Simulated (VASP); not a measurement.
**Core levels calculation, with input and output: TiB2**

The run: core levels calculation of TiB2 (3 atoms in the cell). Method and program: Kohn-Sham DFT of a periodic cell, PBEsol, VASP PAW PBE potentials, recommended, no spin polarisation (VASP 6.6.1).

The structure derives from an entry of the Crystallography Open Database.

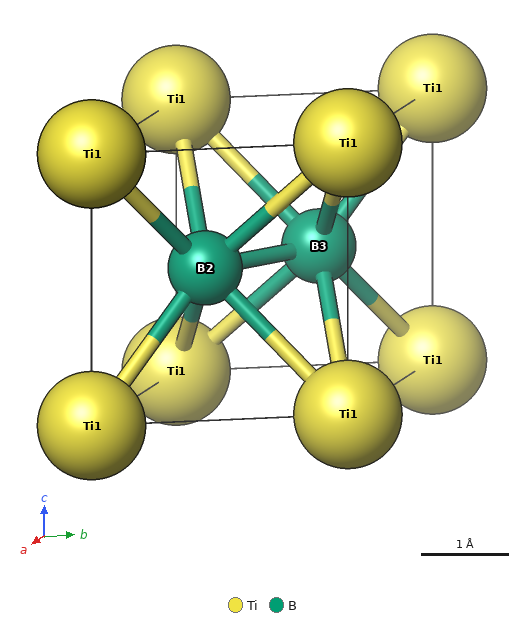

*The structure (ball-and-stick view of the cell of the calculation, seen slightly off an axis; atoms are numbered from 1 in the order of the input).*

Near neighbours in the crystal (not all of them lie inside the picture): Ti has 12 B at 2.38 Å; B has 3 B at 1.75 Å and 6 Ti at 2.38 Å.

INCAR
```
ALGO = Fast
EDIFF = 1E-7
ENCUT = 520
GGA = PS
ICORELEVEL = 1
ISIF = 2
ISMEAR = 0
LASPH = True
LCHARG = False
LREAL = False
LWAVE = False
NELM = 80
PREC = Accurate
SIGMA = 0.02
```

KPOINTS
```
k-points
0
Gamma
  10 10 8
```

POSCAR
```
TiB2
1.0
    3.0292000000      0.0000000000      0.0000000000
   -1.5146000000      2.6233641531      0.0000000000
    0.0000000000      0.0000000000      3.2284000000
Ti B
1 2
Direct
    0.0000000000      0.0000000000      0.0000000000
    0.6666666667      0.3333333333      0.5000000000
    0.3333333333      0.6666666667      0.5000000000
```

Hardware: 1 thread of Intel Xeon (Sapphire Rapids), 192 GiB of memory available, shared host.

Launch command:
```bash
cat potpaw_PBE.64/Ti_sv/POTCAR potpaw_PBE.64/B/POTCAR > POTCAR
mpirun -np 1 vasp_std > vasp.out
```

OSZICAR
```
N       E                     dE             d eps       ncg     rms          rms(c)
DAV:   1     0.126638864928E+03    0.12664E+03   -0.93239E+03  1820   0.158E+03
DAV:   2    -0.208345022516E+02   -0.14747E+03   -0.14378E+03  1850   0.392E+02
DAV:   3    -0.305143635659E+02   -0.96799E+01   -0.95077E+01  2657   0.946E+01
DAV:   4    -0.308426040547E+02   -0.32824E+00   -0.32555E+00  2335   0.162E+01
DAV:   5    -0.308532153991E+02   -0.10611E-01   -0.10611E-01  2678   0.247E+00    0.170E+01
RMM:   6    -0.254495500459E+02    0.54037E+01   -0.21417E+01  2513   0.417E+01    0.306E+00
RMM:   7    -0.257420142159E+02   -0.29246E+00   -0.34592E+00  2752   0.119E+01    0.283E+00
RMM:   8    -0.257471795812E+02   -0.51654E-02   -0.59443E-01  2786   0.556E+00    0.224E+00
RMM:   9    -0.258111638511E+02   -0.63984E-01   -0.54851E-01  2589   0.871E+00    0.165E+00
RMM:  10    -0.257502767260E+02    0.60887E-01   -0.26672E-01  2492   0.554E+00    0.176E-01
[... 54 further cycles ...]
RMM:  65    -0.257743421293E+02   -0.31688E-06   -0.37940E-06  1703   0.525E-03    0.202E-03
RMM:  66    -0.257743422470E+02   -0.11776E-06   -0.16377E-06  1896   0.581E-03    0.130E-03
RMM:  67    -0.257743425182E+02   -0.27119E-06   -0.32745E-06  1653   0.507E-03    0.131E-03
RMM:  68    -0.257743426373E+02   -0.11911E-06   -0.17066E-06  1547   0.482E-03    0.118E-03
RMM:  69    -0.257743428374E+02   -0.20005E-06   -0.24402E-06  1518   0.469E-03    0.114E-03
RMM:  70    -0.257743429716E+02   -0.13422E-06   -0.18512E-06  1555   0.463E-03    0.107E-03
RMM:  71    -0.257743431243E+02   -0.15266E-06   -0.22972E-06  1704   0.464E-03    0.115E-03
RMM:  72    -0.257743431856E+02   -0.61354E-07   -0.10321E-06  1507   0.448E-03    0.113E-03
RMM:  73    -0.257743433175E+02   -0.13190E-06   -0.17574E-06  1388   0.428E-03    0.112E-03
RMM:  74    -0.257743433663E+02   -0.48784E-07   -0.87370E-07  1402   0.425E-03
   1 F= -.25774343E+02 E0= -.25774148E+02  d E =-.389972E-03
```

Parts of OUTCAR
```
EDIFF = 1E-7
   ENCUT = 520
   GGA = PS
   ISIF = 2
   ISMEAR = 0
   LASPH = True
   LREAL = False
   NELM = 80
   PREC = Accurate

 ion  position               nearest neighbor table
   1  0.000  0.000  0.000-   2 2.38   3 2.38   2 2.38   3 2.38   3 2.38   3 2.38   2 2.38   2 2.38
                             2 2.38   2 2.38   3 2.38   3 2.38
   2  0.667  0.333  0.500-   3 1.75   3 1.75   3 1.75   1 2.38   1 2.38   1 2.38   1 2.38   1 2.38
                             1 2.38
   3  0.333  0.667  0.500-   2 1.75   2 1.75   2 1.75   1 2.38   1 2.38   1 2.38   1 2.38   1 2.38
                             1 2.38

  LATTYP: Found a hexagonal cell.
 ALAT       =     3.0292000000
 C/A-ratio  =     1.0657599366

  Lattice vectors:

 A1 = (   3.0292000000,   0.0000000000,   0.0000000000)
 A2 = (  -1.5146000000,   2.6233641531,   0.0000000000)
 A3 = (   0.0000000000,   0.0000000000,   3.2284000000)

Analysis of symmetry for initial positions (statically):
=====================================================================
 Subroutine PRICEL returns:
 Original cell was already a primitive cell.

 Routine SETGRP: Setting up the symmetry group for a
 hexagonal supercell.

 Subroutine GETGRP returns: Found 24 space group operations
 (whereof 24 operations were pure point group operations)
 out of a pool of 24 trial point group operations.

The static configuration has the point symmetry D_6h.

Analysis of symmetry for dynamics (positions and initial velocities):
=====================================================================
 Subroutine PRICEL returns:
 Original cell was already a primitive cell.

 Routine SETGRP: Setting up the symmetry group for a
 hexagonal supercell.

 Subroutine GETGRP returns: Found 24 space group operations
 (whereof 24 operations were pure point group operations)
 out of a pool of 24 trial point group operations.

The dynamic configuration has the point symmetry D_6h.

 Subroutine INISYM returns: Found 24 space group operations
 (whereof 24 operations are pure point group operations),
 and found     1 'primitive' translations

----------------------------------------------------------------------------------------

                                     Primitive cell

  volume of cell :      25.6551

  direct lattice vectors                    reciprocal lattice vectors
     3.029200000  0.000000000  0.000000000     0.330120164  0.190594965  0.000000000
    -1.514600000  2.623364153  0.000000000     0.000000000  0.381189931  0.000000000
     0.000000000  0.000000000  3.228400000     0.000000000  0.000000000  0.309750960

  length of vectors
     3.029200000  3.029200000  3.228400000     0.381189931  0.381189931  0.309750960

  position of ions in fractional coordinates (direct lattice)
     0.000000000  0.000000000  0.000000000
     0.666666667  0.333333333  0.500000000
     0.333333333  0.666666667  0.500000000

  ion indices of the primitive-cell ions
   primitive index   ion index
                 1           1
                 2           2
                 3           3

----------------------------------------------------------------------------------------

 KPOINTS: k-points

Automatic generation of k-mesh.
 Grid dimensions read from file:
 generate k-points for:   10   10    8

 Generating k-lattice:

  Cartesian coordinates                     Fractional coordinates (reciprocal lattice)
     0.033012016  0.019059497  0.000000000     0.100000000  0.000000000  0.000000000
     0.000000000  0.038118993  0.000000000     0.000000000  0.100000000  0.000000000
     0.000000000  0.000000000  0.038718870     0.000000000  0.000000000  0.125000000

  Length of vectors
     0.038118993  0.038118993  0.038718870

  Shift w.r.t. Gamma in fractional coordinates (k-lattice)
     0.000000000  0.000000000  0.000000000

 Subroutine IBZKPT returns following result:
 ===========================================

 Found     70 irreducible k-points:

 Following reciprocal coordinates:
            Coordinates               Weight
  0.000000  0.000000  0.000000      1.000000
  0.100000 -0.000000  0.000000      6.000000
  0.200000 -0.000000  0.000000      6.000000
  0.300000 -0.000000  0.000000      6.000000
  0.400000 -0.000000  0.000000      6.000000
  0.500000 -0.000000  0.000000      3.000000
  0.100000  0.100000  0.000000      6.000000
  0.200000  0.100000  0.000000     12.000000
  0.300000  0.100000  0.000000     12.000000
  0.400000  0.100000  0.000000     12.000000
  0.200000  0.200000  0.000000      6.000000
  0.300000  0.200000  0.000000     12.000000
  0.400000  0.200000  0.000000      6.000000
  0.300000  0.300000  0.000000      6.000000
  0.000000  0.000000  0.125000      2.000000
  0.100000 -0.000000  0.125000     12.000000
  0.200000 -0.000000  0.125000     12.000000
  0.300000 -0.000000  0.125000     12.000000
  0.400000 -0.000000  0.125000     12.000000
  0.500000 -0.000000  0.125000      6.000000
  0.100000  0.100000  0.125000     12.000000
  0.200000  0.100000  0.125000     24.000000
  0.300000  0.100000  0.125000     24.000000
  0.400000  0.100000  0.125000     24.000000
 [... further k-points ...]
   k-points           NKPTS =     70   k-points in BZ     NKDIM =     70   number of bands    NBANDS=     13
   number of dos      NEDOS =    301   number of ions     NIONS =      3
   total plane-waves  NPLWV =  13824
   dimension x,y,z NGX =    24 NGY =   24 NGZ =   24
   dimension x,y,z NGXF=    48 NGYF=   48 NGZF=   48
   ions per type =               1   2
   NGX,Y,Z   is equivalent  to a cutoff of  13.17, 13.17, 12.36 a.u.
   NGXF,Y,Z  is equivalent  to a cutoff of  26.34, 26.34, 24.72 a.u.
 SYSTEM =  unknown system
   PREC   = accura    normal or accurate (medium, high low for compatibility)
   ISTART =      0    job   : 0-new  1-cont  2-samecut
   ICHARG =      2    charge: 1-file 2-atom 10-const
   ISPIN  =      1    spin polarized calculation?
   LNONCOLLINEAR =      F non collinear calculations
   LSORBIT =      F    spin-orbit coupling
   LASPH  =      T    aspherical Exc in radial PAW
   ENCUT  =  520.0 eV  38.22 Ry    6.18 a.u.   5.63  5.63  6.00*2*pi/ulx,y,z
   NELM   =     80;   NELMIN=  2; NELMDL= -5     # of ELM steps
   EDIFF  = 0.1E-06   stopping-criterion for ELM
   LREAL  =      F    real-space projection
   EDIFFG = 0.1E-05   stopping-criterion for IOM
   NSW    =      0    number of steps for IOM
   IBRION =     -1    ionic relax: 0-MD 1-quasi-New 2-CG
   NFREE  =      0    steps in history (QN), initial steepest desc. (CG)
   ISIF   =      2    stress and relaxation
   ISYM   =      2    0-nonsym 1-usesym 2-fastsym
   POTIM  = 0.5000    time-step for ionic-motion
   TEBEG  =    0.0;   TEEND  =   0.0 temperature during run
   PSTRESS=    0.0 pullay stress
   NELECT =      18.0000    total number of electrons
   NUPDOWN=      -1.0000    fix difference up-down
   EMIN   =  10.00;   EMAX   =-10.00  energy-range for DOS
   EFERMI =   0.00;   METHOD = LEGACY
   ISMEAR =     0;   SIGMA  =   0.02  broadening in eV -4-tet -1-fermi 0-gaus
   EFERMI_NEDOS =   21; number of points for ismear=-14 and -15
   IALGO  =     68    algorithm
   IMIX   =      4    mixing-type and parameters
     AMIX     =   0.40;   BMIX     =  1.00
     AMIX_MAG =   1.60;   BMIX_MAG =  1.00
  volume/ion in A,a.u.               =       8.55        57.71
  Fermi-wavevector in a.u.,A,eV,Ry     =   1.454703  2.748990 28.792122  2.116161
  Thomas-Fermi vector in A             =   2.571823
   LORBIT       =      0    0 simple, 1 ext, 2 COOP (PROOUT), +10 PAW based schemes
   GGA     = PS    functional components
   LHFCALC =     F    Hartree Fock is set to
   AEXX    =    0.0000 exact exchange contribution
   IVDW    =     0    specifies the selected vdW correction
   LEPSILON=     F    determine dielectric tensor
   LRPA    =     F    only Hartree local field effects (RPA)
 non-spin polarized calculation
 RMM-DIIS sequential band-by-band and
 Gauss-broadening in eV      SIGMA  =   0.02
  energy-cutoff  :      520.00
  volume of cell :       25.66
 maximum number of plane-waves:       721
 NGX is ok and might be reduce to    24
   NGX = 11   NGY = 11   NGZ = 13

 number of electron      18.0000002 magnetization

 Free energy of the ion-electron system (eV)
  ---------------------------------------------------
  ext. energy  EPLUGINS =         0.00000000
  ---------------------------------------------------
  free energy    TOTEN  =       -25.77434337 eV

  energy without entropy =      -25.77395339  energy(sigma->0) =      -25.77414838

 the core state eigenenergies are
   1-  1s  -4853.0678  2s   -521.6515  2p   -428.9451
   2-  1s   -163.1410
   3-  1s   -163.1410

 E-fermi :   9.8366     XC(G=0): -12.8719     alpha+bet :-19.6020

 val. band max:        9.8124012648   @ k =   0.2000   0.2000   0.1250
 cond. band min:       9.8395190530   @ k =   0.3000   0.2000   0.0000
 fundamental gap:      0.0271177881
 Fermi energy:         9.8365768599

 k-point     1 :       0.0000    0.0000    0.0000
  band No.  band energies     occupation
      1     -46.7966      2.00000
      2     -23.2451      2.00000
      3     -22.9406      2.00000
      4     -22.9406      2.00000
      5      -3.5601      2.00000
      6       7.3128      2.00000
      7       7.3128      2.00000
      8       7.6028      2.00000
      9       7.7590      2.00000
     10      11.8019      0.00000
     11      11.8019      0.00000
     12      15.6776      0.00000
     13      15.6791      0.00000

 k-point     2 :       0.1000   -0.0000    0.0000
  band No.  band energies     occupation
      1     -46.7912      2.00000
      2     -23.2383      2.00000
      3     -22.9811      2.00000
      4     -22.9498      2.00000
      5      -3.3677      2.00000
      6       6.7721      2.00000
      7       7.2795      2.00000
      8       7.4514      2.00000
      9       7.8563      2.00000
     10      11.7450      0.00000
     11      12.1280      0.00000
     12      13.0166      0.00000
     13      13.0280      0.00000

 k-point     3 :       0.2000   -0.0000    0.0000
  band No.  band energies     occupation
      1     -46.7773      2.00000
      2     -23.2206      2.00000
      3     -23.0859      2.00000
      4     -22.9737      2.00000
      5      -2.8065      2.00000
      6       5.4590      2.00000
      7       7.1445      2.00000
      8       7.1549      2.00000
      9       8.0299      2.00000
     10      11.5999      0.00000
     11      12.1230      0.00000
     12      12.4953      0.00000
     13      12.8567      0.00000

 k-point     4 :       0.3000   -0.0000    0.0000
  band No.  band energies     occupation
      1     -46.7600      2.00000
      2     -23.2133      2.00000
      3     -23.1987      2.00000
      4     -23.0031      2.00000
      5      -1.9171      2.00000
      6       3.8479      2.00000
      7       6.8794      2.00000
      8       6.9437      2.00000
      9       7.9779      2.00000
     10      11.4275      0.00000
     11      12.0981      0.00000
     12      12.4061      0.00000
     13      13.4159      0.00000

 k-point     5 :       0.4000   -0.0000    0.0000
  band No.  band energies     occupation
      1     -46.7460      2.00000
      2     -23.3146      2.00000
      3     -23.1810      2.00000
      4     -23.0268      2.00000
      5      -0.7515      2.00000
      6       2.2010      2.00000
      7       6.7275      2.00000
      8       6.7445      2.00000
      9       7.7368      2.00000
     10      11.2931      0.00000
     11      12.5595      0.00000
     12      12.7226      0.00000
     13      13.4067      0.00000

 [... the levels of 12 k-points are left out ...]

 k-point    18 :       0.3000   -0.0000    0.1250
  band No.  band energies     occupation
      1     -46.7579      2.00000
      2     -23.2276      2.00000
      3     -23.2082      2.00000
      4     -23.0001      2.00000
      5      -1.7702      2.00000
      6       3.8647      2.00000
      7       6.4729      2.00000
      8       6.7883      2.00000
      9       8.1460      2.00000
     10      11.3602      0.00000
     11      11.7876      0.00000
     12      12.7596      0.00000
     13      13.6143      0.00000

------------------------ aborting loop because EDIFF is reached ----------------------------------------

  FORCE on cell =-STRESS in cart. coord.  units (eV):
  Direction    XX          YY          ZZ          XY          YZ          ZX
  --------------------------------------------------------------------------------------
  -------------------------------------------------------------------------------------
  Total       -0.6555032     -0.6555032     -0.9670046      0.0000000      0.0000000     -0.0000000
  in kB      -40.9365753    -40.9365753    -60.3900342      0.0000000      0.0000000     -0.0000000
  external PRESSURE =     -47.4210616 kB  Pullay stress =       0.0000000 kB

 VOLUME and BASIS-vectors are now :
 -----------------------------------------------------------------------------
  energy-cutoff  :      520.00
  volume of cell :       25.66
      direct lattice vectors                 reciprocal lattice vectors
     3.029200000  0.000000000  0.000000000     0.330120164  0.190594965  0.000000000
    -1.514600000  2.623364153  0.000000000     0.000000000  0.381189931  0.000000000
     0.000000000  0.000000000  3.228400000     0.000000000  0.000000000  0.309750960

 POSITION                                       TOTAL-FORCE (eV/Angst)
 -----------------------------------------------------------------------------------
      0.00000      0.00000      0.00000        -0.000000      0.000000      0.000000
      1.51460      0.87445      1.61420         0.000000     -0.000000      0.000000
     -0.00000      1.74891      1.61420        -0.000000      0.000000     -0.000000
 -----------------------------------------------------------------------------------
    total drift:                                0.000000      0.000000      0.000000

  FREE ENERGIE OF THE ION-ELECTRON SYSTEM (eV)
  ---------------------------------------------------
  free  energy   TOTEN  =       -25.7743433663 eV

  energy  without entropy=      -25.7739533948  energy(sigma->0) =      -25.77414838
```

CONTCAR
```
TiB2
   1.00000000000000
     3.0291999999999999    0.0000000000000000    0.0000000000000000
    -1.5145999999999999    2.6233641530999998    0.0000000000000000
     0.0000000000000000    0.0000000000000000    3.2284000000000002
  Ti              B
     1     2
Direct
     0.0000000000000000    0.0000000000000000    0.0000000000000000
     0.6666666667000030    0.3333333332999970    0.5000000000000000
     0.3333333332999970    0.6666666667000030    0.5000000000000000

  0.00000000E+00  0.00000000E+00  0.00000000E+00
  0.00000000E+00  0.00000000E+00  0.00000000E+00
  0.00000000E+00  0.00000000E+00  0.00000000E+00
```

Results in brief

```json
{"quantity": "outcome", "value": "converged"}
{"quantity": "space group (tolerance 0.01 Å)", "value": "P6/mmm (191)"}
{"quantity": "electrons treated", "value": "18"}
{"quantity": "free energy", "value": "−25.7743 eV"}
{"quantity": "Fermi energy of the self-consistent step", "value": "9.837 eV"}
{"quantity": "gap on the k-point mesh", "value": "none (metallic)"}
{"quantity": "pressure", "value": "−4.74 GPa"}
{"quantity": "largest force (length of the vector)", "value": "under 0.001 eV/Å"}
{"quantity": "wall time", "value": "61 s"}
{"quantity": "peak memory", "value": "0.15 GiB"}
```
